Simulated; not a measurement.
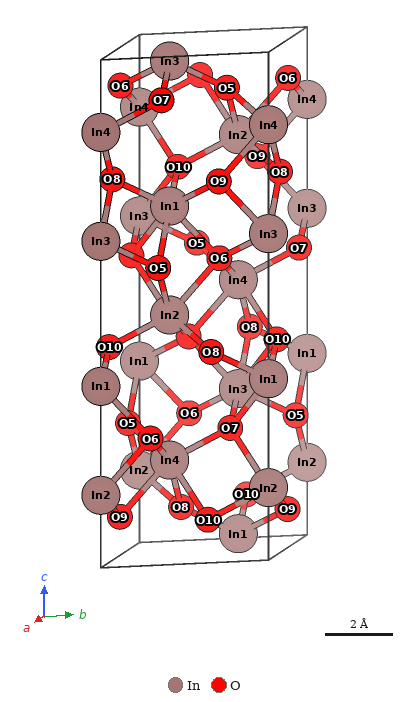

Fig. 1: The structure (ball-and-stick view of the cell 3 times as large as that of the calculation, set on its symmetry axes, seen slightly off an axis; atoms are numbered from 1 in the order of the input).

**Two runs on In₂O₃**

System: In₂O₃ (R-3c, 10 atoms in the cell).
Method of the first run: DFT PBE, scalar-relativistic, plane waves, PAW, no spin polarisation.

The structure derives from an entry of the Crystallography Open Database. Text and figures count atoms from 1; the logs count them from 0 in places.

### Input, the first run
```yaml
crystal:
  lattice:
    - [2.64815, 1.5289101154, 5.1643666667]
    - [-2.64815, 1.5289101154, 5.1643666667]
    - [0.0, -3.0578202307, 5.1643666667]
  atoms:
    - { symbol: In, position: [0.357202137, 0.357202137, 0.357202137] }
    - { symbol: In, position: [0.142797863, 0.142797863, 0.142797863] }
    - { symbol: In, position: [0.642797863, 0.642797863, 0.642797863] }
    - { symbol: In, position: [0.857202137, 0.857202137, 0.857202137] }
    - { symbol: O, position: [0.5465056545, 0.9534943455, 0.25] }
    - { symbol: O, position: [0.25, 0.5465056545, 0.9534943455] }
    - { symbol: O, position: [0.9534943455, 0.25, 0.5465056545] }
    - { symbol: O, position: [0.4534943455, 0.0465056545, 0.75] }
    - { symbol: O, position: [0.75, 0.4534943455, 0.0465056545] }
    - { symbol: O, position: [0.0465056545, 0.75, 0.4534943455] }
basis:
  ecutwfc: 520.0
kpoints:
  mp_grid: { grid: [6, 6, 6] }
hamiltonian:
  xc: pbe
scf:
  occupations: { method: gaussian, width: 0.05 }
output:
  forces: true
  stress: true
  eigenvalues: true
```

Command:
```bash
dft run input.yaml --threads 2 --pin off --max-ram 4096MiB --backend cpu --events-out ev --progress --plain --runs-dir out
```

Hardware: 2 threads of Intel Xeon @ 2.90GHz (Ice Lake), 32 GiB of memory available, shared host.

### Output, shortened to warnings, some set-up lines, iterations and results (the first run)
```
Basis set: ecut = 520 eV, 3355 PW (Γ), exchange–correlation on 90×90×90 points (8 copies of the dense FFT grid, shifted against one another)
Symmetry: 12 space group operations
k-points: 32 of 216
Initial density: superposition of atomic densities (neutral atoms: chi_scale 0, normalization atom), corrected by the library's trained network
[...]
SCF iter   1: F=—  HF=-25795.775002 eV  |F-HF|=—  |Δ(HF+E_count)|=         —  Δρ=1.39e-3  dr2=8.81e-4  ethr=1.77e-3  ⟨swp⟩=6.0  Hψ=7051  notcnv=0  defer=23
SCF iter   2: F=—  HF=-25795.775697 eV  |F-HF|=—  |Δ(HF+E_count)|=   6.94e-4  Δρ=7.61e-4  dr2=2.47e-4  ethr=1.00e-6  ⟨swp⟩=2.2  Hψ=3274  notcnv=0  defer=76
SCF iter   3: F=—  HF=-25795.776068 eV  |F-HF|=—  |Δ(HF+E_count)|=   3.71e-4  Δρ=2.93e-4  dr2=9.66e-5  ethr=2.81e-7  ⟨swp⟩=2.0  Hψ=2988  notcnv=0  defer=23
SCF iter   4: F=—  HF=-25795.776073 eV  |F-HF|=—  |Δ(HF+E_count)|=   5.28e-6  Δρ=6.35e-5  dr2=5.85e-6  ethr=1.10e-7  ⟨swp⟩=2.0  Hψ=2148  notcnv=0  defer=23
SCF iter   5: F=—  HF=-25795.776077 eV  |F-HF|=—  |Δ(HF+E_count)|=   3.93e-6  Δρ=3.05e-5  dr2=1.10e-6  ethr=6.65e-9  ⟨swp⟩=2.3  Hψ=2938  notcnv=0  defer=23
SCF iter   6: F=-25795.776077 eV  HF=-25795.776077 eV  |F-HF|=3.46e-8  |Δ(HF+E_count)|=   1.98e-7  Δρ=8.19e-6  dr2=8.46e-8  ethr=1.14e-10  ⟨swp⟩=7.7  Hψ=8549  notcnv=0
SCF 1 converged in 6 iterations: F = -25795.776077 eV  dr2 = 8.46e-8
SCF converged after 6 iterations
Free energy (F): -25795.776077 eV
Harris-Foulkes:  -25795.776077 eV  (|F-HF|=3.46e-8)
Internal energy: -25795.776077 eV  (E = F + TS)
E sigma→0 (E₀):  -25795.776077 eV
Fermi energy:    9.803551 eV
--- Per-component energies (eV) ---
  E_band       = 45.778092
  E_kinetic    = 2039.110475
  E_local      = -5878.122820  (includes V_loc(G=0)·N_el)
  E_nonlocal   = 1775.883751
  E_hartree    = 2266.309188
  E_xc         = -1299.540938
  E_vxc        = -958.276732  (∫ρ·V_xc dr)
  E_paw        = -17593.643351  (= ΣΔE_a)
  E_vpaw       = -1465.441479  (= ΣTr[D̂ρ^β])
  E_aug_tail   = 0.004805  (compensation charges beyond the density's cutoff)
  E_ewald      = -7105.777187
  E_smearing   = -0.000000  (= −TS)
  E_closure    = -0.000000  (closes the sum)
  Σ components = -25795.776077   (vs F -25795.776077, Δ=0.00e0)
--- Forces (eV/Å), atoms counted from 1 ---
  atom   1  In    -0.00000000    -0.00000000    -0.71810501
  atom   2  In    -0.00000000     0.00000000     0.71810501
  atom   3  In     0.00000000     0.00000000     0.71810501
  atom   4  In     0.00000000    -0.00000000    -0.71810501
  atom   5  O     -0.21230911     0.00000000    -0.00000000
  atom   6  O      0.10615456    -0.18386509     0.00000000
  atom   7  O      0.10615456     0.18386509    -0.00000000
  atom   8  O      0.21230911     0.00000000     0.00000000
  atom   9  O     -0.10615456     0.18386509    -0.00000000
  atom  10  O     -0.10615456    -0.18386509     0.00000000
  max |Σ_I F_I| component: 1.08e-16 eV/Å
--- Stress (GPa, compression-positive) ---
       17.828662       0.000000       0.000000
        0.000000      17.828662      -0.000000
        0.000000      -0.000000      -1.232268
  P = ⅓ Tr σ = 11.4750 GPa (114.750 kbar)
```

For the second run the input was changed thus:
```diff
-    - [2.64815, 1.5289101154, 5.1643666667]
-    - [-2.64815, 1.5289101154, 5.1643666667]
-    - [0.0, -3.0578202307, 5.1643666667]
+    - [2.7411, 1.5825748229, 5.1643666667]
+    - [-2.7411, 1.5825748229, 5.1643666667]
+    - [0.0, -3.1651496457, 5.1643666667]
```

Predict how the results change.

With the same functional and potentials, the second run lies 53.3 meV per atom lower. The gap on the mesh goes from 1.11 to 0.82 eV. The pressure goes from 11.48 to −1.21 GPa. The largest force goes from 0.718 to 0.411 eV/Å. The volume per atom goes from 12.55 to 13.44 Å³. The number of SCF iterations is the same. The plane waves at Γ go from 3355 to 3631.

### Output, shortened to warnings, some set-up lines, iterations and results (the second run)
```
Basis set: ecut = 520 eV, 3631 PW (Γ), exchange–correlation on 96×96×96 points (8 copies of the dense FFT grid, shifted against one another)
Symmetry: 12 space group operations
k-points: 32 of 216
Initial density: superposition of atomic densities (neutral atoms: chi_scale 0, normalization atom), corrected by the library's trained network
[...]
SCF iter   1: F=—  HF=-25796.308317 eV  |F-HF|=—  |Δ(HF+E_count)|=         —  Δρ=1.43e-3  dr2=1.27e-3  ethr=1.77e-3  ⟨swp⟩=6.0  Hψ=6614  notcnv=0  defer=19
SCF iter   2: F=—  HF=-25796.308930 eV  |F-HF|=—  |Δ(HF+E_count)|=   6.13e-4  Δρ=7.37e-4  dr2=2.40e-4  ethr=1.45e-6  ⟨swp⟩=2.0  Hψ=3406  notcnv=0  defer=70
SCF iter   3: F=—  HF=-25796.309235 eV  |F-HF|=—  |Δ(HF+E_count)|=   3.05e-4  Δρ=2.69e-4  dr2=7.85e-5  ethr=2.73e-7  ⟨swp⟩=2.5  Hψ=2595  notcnv=0  defer=18
SCF iter   4: F=—  HF=-25796.309270 eV  |F-HF|=—  |Δ(HF+E_count)|=   3.46e-5  Δρ=5.48e-5  dr2=5.05e-6  ethr=8.92e-8  ⟨swp⟩=2.0  Hψ=2138  notcnv=0  defer=18
SCF iter   5: F=—  HF=-25796.309272 eV  |F-HF|=—  |Δ(HF+E_count)|=   2.40e-6  Δρ=1.90e-5  dr2=5.14e-7  ethr=5.73e-9  ⟨swp⟩=2.5  Hψ=2573  notcnv=0  defer=18
SCF iter   6: F=-25796.309273 eV  HF=-25796.309273 eV  |F-HF|=5.46e-8  |Δ(HF+E_count)|=   3.36e-7  Δρ=4.48e-6  dr2=3.39e-8  ethr=1.14e-10  ⟨swp⟩=9.3  Hψ=7309  notcnv=0
SCF 1 converged in 6 iterations: F = -25796.309273 eV  dr2 = 3.39e-8
SCF converged after 6 iterations
Free energy (F): -25796.309273 eV
Harris-Foulkes:  -25796.309273 eV  (|F-HF|=5.46e-8)
Internal energy: -25796.309273 eV  (E = F + TS)
E sigma→0 (E₀):  -25796.309273 eV
Fermi energy:    8.508220 eV
--- Per-component energies (eV) ---
  E_band       = -39.409283
  E_kinetic    = 2024.310616
  E_local      = -6095.216243  (includes V_loc(G=0)·N_el)
  E_nonlocal   = 1772.962668
  E_hartree    = 2336.586063
  E_xc         = -1295.431898
  E_vxc        = -952.634234  (∫ρ·V_xc dr)
  E_paw        = -17590.792043  (= ΣΔE_a)
  E_vpaw       = -1462.014353  (= ΣTr[D̂ρ^β])
  E_aug_tail   = 0.004608  (compensation charges beyond the density's cutoff)
  E_ewald      = -6948.733044
  E_smearing   = -0.000000  (= −TS)
  E_closure    = 0.000000  (closes the sum)
  Σ components = -25796.309273   (vs F -25796.309273, Δ=0.00e0)
--- Forces (eV/Å), atoms counted from 1 ---
  atom   1  In    -0.00000000    -0.00000000    -0.41117494
  atom   2  In    -0.00000000     0.00000000     0.41117494
  atom   3  In     0.00000000     0.00000000     0.41117494
  atom   4  In     0.00000000    -0.00000000    -0.41117494
  atom   5  O     -0.06453289     0.00000000     0.00000000
  atom   6  O      0.03226645    -0.05588712     0.00000000
  atom   7  O      0.03226645     0.05588712    -0.00000000
  atom   8  O      0.06453289     0.00000000     0.00000000
  atom   9  O     -0.03226645     0.05588712    -0.00000000
  atom  10  O     -0.03226645    -0.05588712     0.00000000
  max |Σ_I F_I| component: 5.67e-17 eV/Å
--- Stress (GPa, compression-positive) ---
        2.184175       0.000000       0.000000
        0.000000       2.184175      -0.000000
       -0.000000      -0.000000      -7.993469
  P = ⅓ Tr σ = -1.2084 GPa (-12.084 kbar)
```

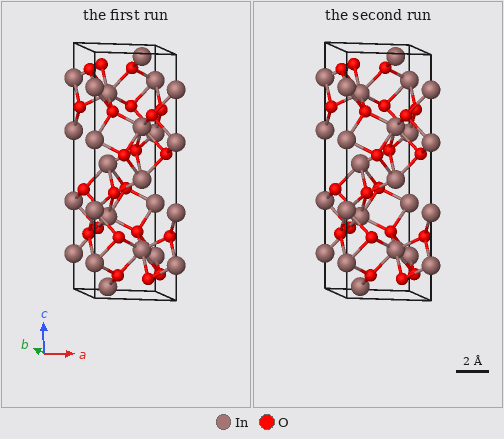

Fig. 2: The two input geometries at one scale (ball-and-stick view of the cell 3 times as large as that of the calculation, set on its symmetry axes, seen slightly off an axis). No atom moves by more than 0.005 Å relative to the cell. Cell: a = b 5.296 → 5.482 Å (+3.5 %), c stays at 15.493 Å. Volume +7.1 %. Among the contacts that change: In–O 2.085 → 2.144 Å, In–O 2.286 → 2.324 Å.

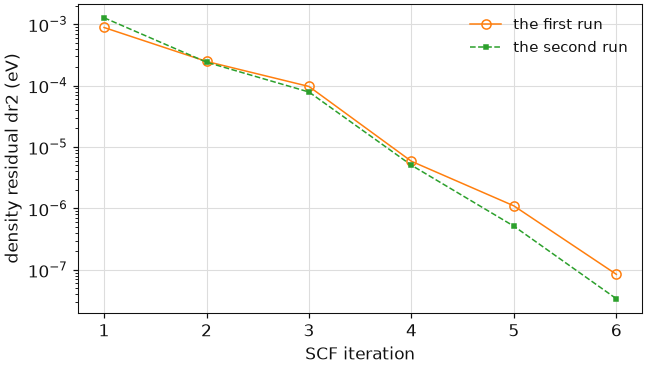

Fig. 3: Convergence of the two runs: density residual dr2 against the SCF iteration. The first run takes 6 iterations in all, and the second run takes 6.

### The two runs side by side

```csv
quantity,the first run,the second run
outcome,converged,converged
free energy per atom (eV),−2579.5776,−2579.6309
gap on the mesh (eV),1.11,0.82
pressure (GPa),11.48,−1.21
volume per atom (Å³),12.55,13.44
largest force (eV/Å),0.718,0.411
SCF iterations,6,6
irreducible k-points,32,32
plane waves at Γ,3355,3631
wall time (shared host),8.9 s,9.6 s
```
